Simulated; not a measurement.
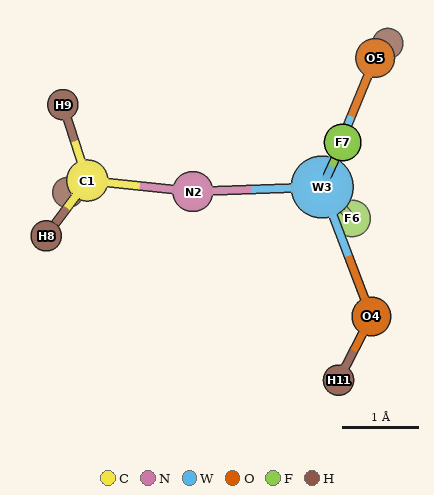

Fig. 1: The structure as given in the input (ball-and-stick view, seen at a tilt; atoms are numbered from 1 in the order of the input). Sticks mark near contacts.

## CH$_{5}$F$_{2}$NO$_{2}$W: molecular dynamics

- system: CH$_{5}$F$_{2}$NO$_{2}$W, SMILES C[N]=[W]([OH])([OH])([F])[F]
- method: RKS revPBE-d3bjatm/def2-SVP

The geometry comes from this level: PBE0-D4/def2-TZVP. Figures and captions count atoms from 1; the log counts them from 0 in places.

### The program's output
```
Functional definition: revPBE
  name "revPBE"
  cite "Zhang & Yang, Phys. Rev. Lett. 80, 890 (1998) doi:10.1103/PhysRevLett.80.890"
  cite "Perdew, Burke & Ernzerhof, Phys. Rev. Lett. 77, 3865 (1996) doi:10.1103/PhysRevLett.77.3865"
  parameter kappa = 1.245
  parameter beta = 0.06672455060314922
  exchange = pbe_x(kappa = kappa, mu = beta*pi^2/3)
  correlation = pbe_c(beta = beta)
1509 factors; their error is unknown
mean field evaluation 1: about -13931.9211 eV, gradient 1.1e2 eV
mean field evaluation 2: about -13713.7386 eV, gradient 3.1e2 eV
mean field evaluation 4: about -13953.2889 eV, gradient 4.1e1 eV
mean field evaluation 8: about -13956.6293 eV, gradient 1.2e0 eV
mean field evaluation 16: about -13956.5573 eV, gradient 6.7e-3 eV
mean field -13956.55727715 eV, -512.8940198411 hartree, gradient 5.4e-5 eV, S^2 0.000000; 0 other end points of the search recorded, 0 dependent functions left out
the calculation of the forces begins
reference -13956.55736606 eV, -512.8940231084 hartree; 33, 33 occupied and 108, 108 virtual orbitals, 1509 factors
md step     0: t =     0.00 fs  T =   500.0 K  F+E_penalty+E_count = -13957.17605868 eV  E_kin = 0.646300 eV  conserved = -13956.52975869 eV  (34 SCF iters)
these checks for a lower state are left out or cut short: starts, cluster_reference, orbital_swaps, neighbouring_geometries, increment
1509 factors; their error is unknown
mean field -13956.45767773 eV, -512.8903596298 hartree, gradient 1.0e-5 eV, S^2 0.000000; 0 other end points of the search recorded, 0 dependent functions left out
[... from here on the field's lines of each further geometry are left out, up to the last ...]
md step     1: t =     2.00 fs  T =   450.8 K  F+E_penalty+E_count = -13957.07713629 eV  E_kin = 0.582715 eV  conserved = -13956.49442122 eV  (34 SCF iters, 27 dispersion substeps)
md step     2: t =     4.00 fs  T =   439.0 K  F+E_penalty+E_count = -13957.08722022 eV  E_kin = 0.567465 eV  conserved = -13956.51975483 eV  (35 SCF iters, 27 dispersion substeps)
md step     3: t =     6.00 fs  T =   372.7 K  F+E_penalty+E_count = -13956.98078392 eV  E_kin = 0.481779 eV  conserved = -13956.49900499 eV  (35 SCF iters, 27 dispersion substeps)
md step     4: t =     8.00 fs  T =   363.3 K  F+E_penalty+E_count = -13956.97711256 eV  E_kin = 0.469573 eV  conserved = -13956.50753917 eV  (35 SCF iters, 27 dispersion substeps)
md step     5: t =    10.00 fs  T =   385.9 K  F+E_penalty+E_count = -13957.01417101 eV  E_kin = 0.498870 eV  conserved = -13956.51530128 eV  (35 SCF iters, 27 dispersion substeps)
md step     6: t =    12.00 fs  T =   333.4 K  F+E_penalty+E_count = -13956.93235232 eV  E_kin = 0.430953 eV  conserved = -13956.50139905 eV  (36 SCF iters, 27 dispersion substeps)
md step     7: t =    14.00 fs  T =   285.0 K  F+E_penalty+E_count = -13956.88080679 eV  E_kin = 0.368432 eV  conserved = -13956.51237479 eV  (35 SCF iters, 27 dispersion substeps)
md step     8: t =    16.00 fs  T =   224.2 K  F+E_penalty+E_count = -13956.80156152 eV  E_kin = 0.289848 eV  conserved = -13956.51171302 eV  (36 SCF iters, 27 dispersion substeps)
md step     9: t =    18.00 fs  T =   164.3 K  F+E_penalty+E_count = -13956.70053932 eV  E_kin = 0.212344 eV  conserved = -13956.48819486 eV  (36 SCF iters, 27 dispersion substeps)
md step    10: t =    20.00 fs  T =   225.6 K  F+E_penalty+E_count = -13956.80432871 eV  E_kin = 0.291633 eV  conserved = -13956.51269581 eV  (36 SCF iters, 27 dispersion substeps)
md step    11: t =    22.00 fs  T =   236.1 K  F+E_penalty+E_count = -13956.80860964 eV  E_kin = 0.305210 eV  conserved = -13956.50340003 eV  (35 SCF iters, 27 dispersion substeps)
md step    12: t =    24.00 fs  T =   271.6 K  F+E_penalty+E_count = -13956.86440812 eV  E_kin = 0.351039 eV  conserved = -13956.51336864 eV  (35 SCF iters, 27 dispersion substeps)
md step    13: t =    26.00 fs  T =   289.0 K  F+E_penalty+E_count = -13956.87789663 eV  E_kin = 0.373533 eV  conserved = -13956.50436373 eV  (35 SCF iters, 27 dispersion substeps)
md step    14: t =    28.00 fs  T =   257.5 K  F+E_penalty+E_count = -13956.82801469 eV  E_kin = 0.332824 eV  conserved = -13956.49519099 eV  (36 SCF iters, 27 dispersion substeps)
md step    15: t =    30.00 fs  T =   293.1 K  F+E_penalty+E_count = -13956.87623601 eV  E_kin = 0.378912 eV  conserved = -13956.49732422 eV  (35 SCF iters, 27 dispersion substeps)
md step    16: t =    32.00 fs  T =   346.5 K  F+E_penalty+E_count = -13956.97126357 eV  E_kin = 0.447927 eV  conserved = -13956.52333639 eV  (36 SCF iters, 27 dispersion substeps)
md step    17: t =    34.00 fs  T =   332.2 K  F+E_penalty+E_count = -13956.90865427 eV  E_kin = 0.429414 eV  conserved = -13956.47924021 eV  (36 SCF iters, 27 dispersion substeps)
md step    18: t =    36.00 fs  T =   364.3 K  F+E_penalty+E_count = -13956.99175025 eV  E_kin = 0.470956 eV  conserved = -13956.52079473 eV  (36 SCF iters, 27 dispersion substeps)
md step    19: t =    38.00 fs  T =   250.7 K  F+E_penalty+E_count = -13956.81085626 eV  E_kin = 0.324010 eV  conserved = -13956.48684669 eV  (37 SCF iters, 27 dispersion substeps)
the calculation of the forces begins
reference -13956.13140419 eV, -512.8783692983 hartree; 33, 33 occupied and 108, 108 virtual orbitals, 1509 factors
1509 factors; their error is unknown
mean field evaluation 192: about -13930.6741 eV, gradient 1.2e2 eV
mean field -13956.13131704 eV, -512.8783660958 hartree, gradient 1.8e-5 eV, S^2 0.000000; 1 other end points of the search recorded, 0 dependent functions left out
the calculation of the forces begins
reference -13956.13140419 eV, -512.8783692983 hartree; 33, 33 occupied and 108, 108 virtual orbitals, 1509 factors
md step    20: t =    40.00 fs  T =   197.6 K  F+E_penalty+E_count = -13956.75550387 eV  E_kin = 0.255375 eV  conserved = -13956.50012865 eV  (36 SCF iters, 27 dispersion substeps)
```

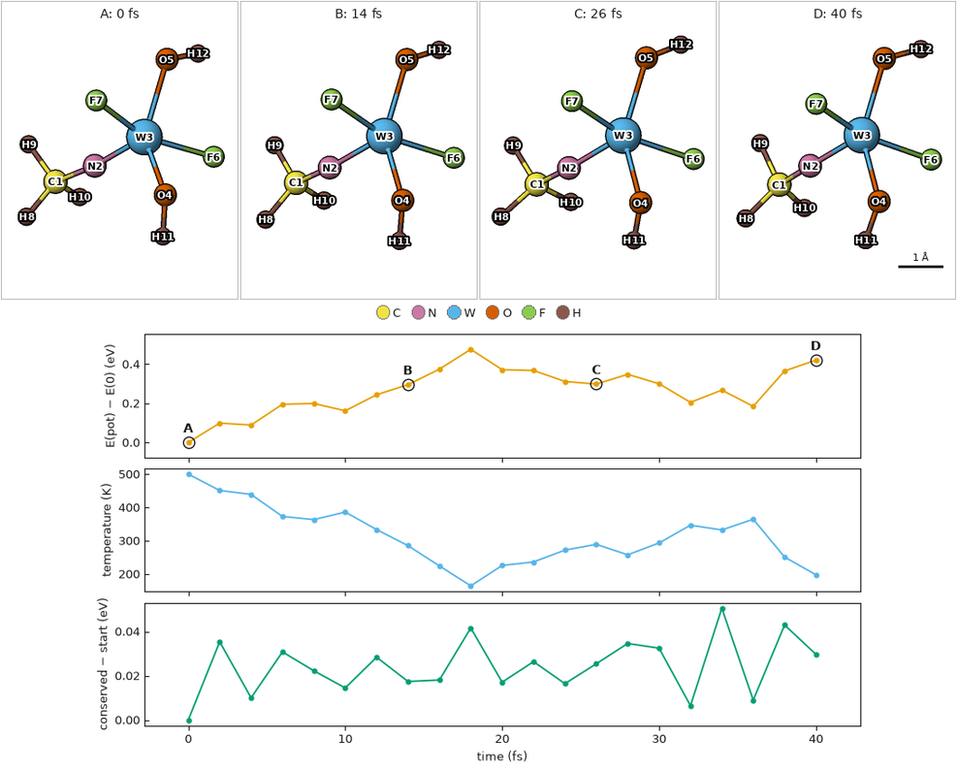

Fig. 2: Frames of the molecular dynamics (ball-and-stick, seen at a tilt) above the curves, on which the letters mark them. The trajectory kept here has 21 frames over 40 fs. The temperature starts at 500 K, ranges from 164 to 500 K and averages 279 K over the second half. The potential energy ends 0.421 eV above its first value. The conserved quantity stays within 0.051 eV. After an unweighted best fit of the last frame on the first, the root-mean-square displacement is 0.21 Å, and H11 has moved furthest (0.38 Å).

```
Total energy: -13956.75559101 eV, -512.9013077409 hartree
Atom 0 at     0.293218    -0.771219     1.856857 Å, force     1.263133     0.322204     2.119389 eV/Å
Atom 1 at     0.232360    -0.469924     0.505320 Å, force    -0.228758     0.449513    -0.468506 eV/Å
Atom 2 at    -0.016751     0.319263    -1.016103 Å, force    -2.642026     1.497124     2.755993 eV/Å
Atom 3 at    -1.128697    -0.959358    -1.820603 Å, force    -0.287964    -0.301493    -1.287750 eV/Å
Atom 4 at     0.627564     2.161092    -0.890621 Å, force     0.432636    -1.029679    -0.342097 eV/Å
Atom 5 at    -1.719844     1.172519    -0.574877 Å, force     0.245291     0.181279    -0.183640 eV/Å
Atom 6 at     1.431861    -0.221830    -1.949953 Å, force     2.619485    -0.666422    -1.842078 eV/Å
Atom 7 at     0.409874    -1.876433     2.033799 Å, force     0.549758     0.371792    -0.059530 eV/Å
Atom 8 at     1.147257    -0.114594     2.342355 Å, force    -1.012807    -1.363303    -0.474822 eV/Å
Atom 9 at    -0.610230    -0.542933     2.478435 Å, force    -0.208526     0.371874    -0.551208 eV/Å
Atom 10 at    -1.510131    -1.705582    -1.348979 Å, force    -0.285281    -0.380165     0.238518 eV/Å
Atom 11 at     0.079024     2.946823    -0.853523 Å, force    -0.444940     0.547276     0.095732 eV/Å
Dipole moment:    -0.094579    -0.245427     0.449951 e Å
```

### Trajectory as extended XYZ (Å, eV, eV/Å), 8 of the 21 frames kept, from step=0 to step=20
```
12
Properties=species:S:1:pos:R:3:forces:R:3 step=0 time_fs=0.0 energy=-13957.17606 temperature=500.0
C     0.4622   -0.7898    1.8913   -0.0417   0.0813  -0.2481
N     0.1947   -0.4033    0.5573    0.1020  -0.5211   0.9041
W    -0.0484    0.3052   -0.9853   -0.0766   0.3465  -0.7133
O    -1.0642   -0.8710   -2.0515   -0.0754  -0.0655  -0.6777
O     0.6472    2.0793   -1.0882    0.6723   0.2535  -0.2015
F    -1.6723    1.2252   -0.5999   -0.6322   0.3440   0.1789
F     1.5127   -0.1740   -1.8991    0.7685  -0.2723  -0.4106
H     0.4861   -1.8801    1.9746    0.0216  -0.5918   0.0995
H     1.4270   -0.3933    2.2204    0.5255   0.1978   0.2361
H    -0.3179   -0.4067    2.5567   -0.4018   0.1874   0.4125
H    -1.6568   -1.5617   -1.7510   -0.4832  -0.5795   0.1933
H     0.1068    2.8152   -0.7912   -0.3790   0.6198   0.2270
12
Properties=species:S:1:pos:R:3:forces:R:3 step=3 time_fs=6.0 energy=-13956.98078 temperature=372.7
C     0.4216   -0.7880    1.9020    1.9125  -0.0931  -0.0298
N     0.2208   -0.4557    0.5269   -0.0161  -0.2657   1.2658
W    -0.0498    0.3177   -0.9852    1.3080  -1.5868  -1.8985
O    -1.0838   -0.9174   -2.0264   -1.0614  -0.8660   0.5529
O     0.6321    2.0764   -1.0578    0.6933   0.7239  -0.1132
F    -1.6793    1.2201   -0.6013   -0.6235   0.2606   0.2617
F     1.5700   -0.2140   -1.9381   -0.9757   0.3819   0.4809
H     0.5922   -1.9075    2.0033   -0.8178   0.6130   0.1285
H     1.4728   -0.4054    2.2561   -1.5560   0.0011  -0.2997
H    -0.4256   -0.3352    2.4816    0.4569  -0.5130   0.2159
H    -1.7144   -1.5633   -1.5803    0.9090   0.8349  -0.6944
H     0.1041    2.8361   -0.7885   -0.2291   0.5092   0.1298
12
Properties=species:S:1:pos:R:3:forces:R:3 step=6 time_fs=12.0 energy=-13956.93235 temperature=333.4
C     0.4126   -0.7884    1.9053   -1.5579  -0.4209  -0.5817
N     0.2453   -0.5125    0.5227   -0.6249   0.9013  -0.4348
W    -0.0489    0.3273   -0.9884    1.8693  -2.9496  -1.1145
O    -1.1099   -0.9657   -2.0006   -0.3070   0.1890   0.8007
O     0.6261    2.0960   -1.0271   -0.0587   1.2927   0.1932
F    -1.6972    1.2195   -0.5981   -0.2170   0.0030   0.1851
F     1.6107   -0.2475   -1.9690   -1.8791   0.7954   0.9202
H     0.4714   -1.8661    2.0795    0.0407  -0.6087   0.0912
H     1.2874   -0.3348    2.2769    1.8517   0.8887   0.7601
H    -0.4427   -0.3932    2.4941   -0.1244   0.0125  -0.0251
H    -1.7199   -1.5439   -1.4653    0.6071   0.4359  -0.5981
H     0.1078    2.9033   -0.7859    0.4000  -0.5392  -0.1963
12
Properties=species:S:1:pos:R:3:forces:R:3 step=9 time_fs=18.0 energy=-13956.70054 temperature=164.3
C     0.3946   -0.7938    1.9064    0.6180   0.6028   1.2066
N     0.2555   -0.5488    0.5121   -0.6664   1.2668  -0.4185
W    -0.0445    0.3316   -0.9938    1.6323  -2.7685  -0.6587
O    -1.1322   -1.0000   -1.9662    1.5829   2.1296  -0.5485
O     0.6256    2.1313   -0.9953   -0.1867   0.3219   0.1212
F    -1.7188    1.2188   -0.5917    0.3198  -0.2698   0.0393
F     1.6179   -0.2667   -1.9834   -2.0931   0.9548   1.0037
H     0.3621   -1.8924    2.1634    0.7663   0.4029  -0.3225
H     1.2900   -0.1793    2.3799   -1.0918  -1.3819  -0.8000
H    -0.4888   -0.4463    2.4982   -0.1430   0.3666  -0.3926
H    -1.6843   -1.5358   -1.4195   -0.9917  -1.1102   0.9020
H     0.1368    2.9648   -0.7992    0.2533  -0.5150  -0.1319
12
Properties=species:S:1:pos:R:3:forces:R:3 step=11 time_fs=22.0 energy=-13956.80861 temperature=236.1
C     0.3842   -0.7917    1.9220   -1.8642  -0.1379  -1.1298
N     0.2532   -0.5560    0.4988   -0.3160   1.1594   0.0683
W    -0.0399    0.3315   -0.9982    1.1633  -2.1853  -0.3546
O    -1.1375   -1.0066   -1.9415   -0.3028   0.1800   1.1626
O     0.6261    2.1552   -0.9739    0.2392  -1.0915  -0.1201
F    -1.7305    1.2160   -0.5868    0.5708  -0.3517  -0.0377
F     1.6017   -0.2699   -1.9829   -1.8686   0.9246   0.8504
H     0.4172   -1.8551    2.1694    0.3590  -0.6320  -0.0964
H     1.1927   -0.2571    2.3545    1.5359   0.7261   0.5465
H    -0.5363   -0.4275    2.4256   -0.1356   0.1615  -0.0122
H    -1.7071   -1.6022   -1.3543    0.9329   0.8699  -0.9518
H     0.1618    2.9841   -0.8145   -0.3141   0.3767   0.0749
12
Properties=species:S:1:pos:R:3:forces:R:3 step=14 time_fs=28.0 energy=-13956.82801 temperature=257.5
C     0.3395   -0.7897    1.9243    1.8999   0.4236  -0.6077
N     0.2445   -0.5442    0.4829    0.1575   0.6859   1.0041
W    -0.0313    0.3282   -1.0052    0.0309  -0.8398   0.0284
O    -1.1397   -1.0015   -1.8955   -0.0476   0.2017   0.3644
O     0.6281    2.1758   -0.9429   -0.3883  -0.3409  -0.0345
F    -1.7392    1.2063   -0.5802    0.7248  -0.3421  -0.1245
F     1.5504   -0.2613   -1.9701   -0.9271   0.6320   0.2847
H     0.5583   -1.8823    2.1358   -0.6772   0.5795  -0.1540
H     1.2969   -0.2576    2.3857   -1.7005  -0.4759  -0.7696
H    -0.6101   -0.3816    2.3290    0.1862  -0.3150   0.5661
H    -1.6541   -1.6479   -1.3446    0.4946   0.5618  -0.4867
H     0.1540    3.0366   -0.8318    0.2467  -0.7707  -0.0708
12
Properties=species:S:1:pos:R:3:forces:R:3 step=17 time_fs=34.0 energy=-13956.90865 temperature=332.2
C     0.3199   -0.7793    1.9010   -1.7055  -0.6451  -1.4925
N     0.2385   -0.5142    0.4883   -0.0023   0.5846   0.4763
W    -0.0227    0.3233   -1.0120   -1.4447   0.4741   1.4619
O    -1.1349   -0.9825   -1.8502    0.9438   1.5760  -1.6511
O     0.6284    2.1771   -0.9143   -0.3154  -0.3702  -0.1891
F    -1.7349    1.1907   -0.5759    0.6058  -0.1503  -0.1857
F     1.4833   -0.2415   -1.9529    0.8453  -0.0008  -0.7798
H     0.5190   -1.8440    2.0690   -0.2201  -0.5236   0.1540
H     1.1351   -0.2619    2.2982    1.9144   1.3926   1.0809
H    -0.6209   -0.4349    2.3906    0.1239  -0.2285   0.0633
H    -1.5651   -1.6575   -1.3650   -0.9547  -1.4698   1.0627
H     0.1250    3.0220   -0.8494    0.2093  -0.6391  -0.0008
12
Properties=species:S:1:pos:R:3:forces:R:3 step=20 time_fs=40.0 energy=-13956.75550 temperature=197.6
C     0.2932   -0.7712    1.8569    1.2631   0.3222   2.1194
N     0.2324   -0.4699    0.5053   -0.2288   0.4495  -0.4685
W    -0.0168    0.3193   -1.0161   -2.6420   1.4971   2.7560
O    -1.1287   -0.9594   -1.8206   -0.2880  -0.3015  -1.2877
O     0.6276    2.1611   -0.8906    0.4326  -1.0297  -0.3421
F    -1.7198    1.1725   -0.5749    0.2453   0.1813  -0.1836
F     1.4319   -0.2218   -1.9500    2.6195  -0.6664  -1.8421
H     0.4099   -1.8764    2.0338    0.5498   0.3718  -0.0595
H     1.1473   -0.1146    2.3424   -1.0128  -1.3633  -0.4748
H    -0.6102   -0.5429    2.4784   -0.2085   0.3719  -0.5512
H    -1.5101   -1.7056   -1.3490   -0.2853  -0.3802   0.2385
H     0.0790    2.9468   -0.8535   -0.4449   0.5473   0.0957
```

The run was set up as follows.

### Input file
```yaml
crystal:
  periodic: [false, false, false]
  atoms:
    - {symbol: C, position_ang: [0.462153, -0.789823, 1.891321]}
    - {symbol: N, position_ang: [0.194747, -0.403289, 0.557304]}
    - {symbol: W, position_ang: [-0.048411, 0.305172, -0.985264]}
    - {symbol: O, position_ang: [-1.064226, -0.870990, -2.051451]}
    - {symbol: O, position_ang: [0.647236, 2.079331, -1.088216]}
    - {symbol: F, position_ang: [-1.672307, 1.225225, -0.599934]}
    - {symbol: F, position_ang: [1.512668, -0.174002, -1.899147]}
    - {symbol: H, position_ang: [0.486067, -1.880138, 1.974641]}
    - {symbol: H, position_ang: [1.426952, -0.393337, 2.220403]}
    - {symbol: H, position_ang: [-0.317914, -0.406735, 2.556654]}
    - {symbol: H, position_ang: [-1.656794, -1.561696, -1.750984]}
    - {symbol: H, position_ang: [0.106828, 2.815183, -0.791226]}
basis:
  gaussian: {orbitals: def2-SVP}
hamiltonian: {xc: {name: revPBE}, dispersion: d3bjatm}
md: {timestep: 2 fs, n_steps: 20, ensemble: nve, temperature: 500, initial_velocities: maxwell_boltzmann, seed: 305}
```

Launch command:
```bash
dft run in.yaml --threads 4 --pin off --events-out ev --progress --plain --max-ram 11315MiB
```

### Key numbers

```csv
quantity,value
outcome,finished
mean temperature over the second half,279 K
trajectory,"20 steps, 40 fs"
ensemble,nve
temperature in the input,500 K
time step,2 fs
potential energy (last step),−13956.7556 eV
mean-field energy (last step),−13956.1314 eV
dispersion energy (last step),−0.6242 eV
SCF solution under orbital rotations (last step),stable
largest force (length of the vector) (last step),4.101 eV/Å
dipole moment (last step),2.50 D
hardware,"4 threads of Arm Neoverse V1, 23 GiB of memory available, shared host"
wall time,46 s (CPU time 2.9 min)
peak memory,0.2 GiB
```

So short a trajectory is not equilibrated.
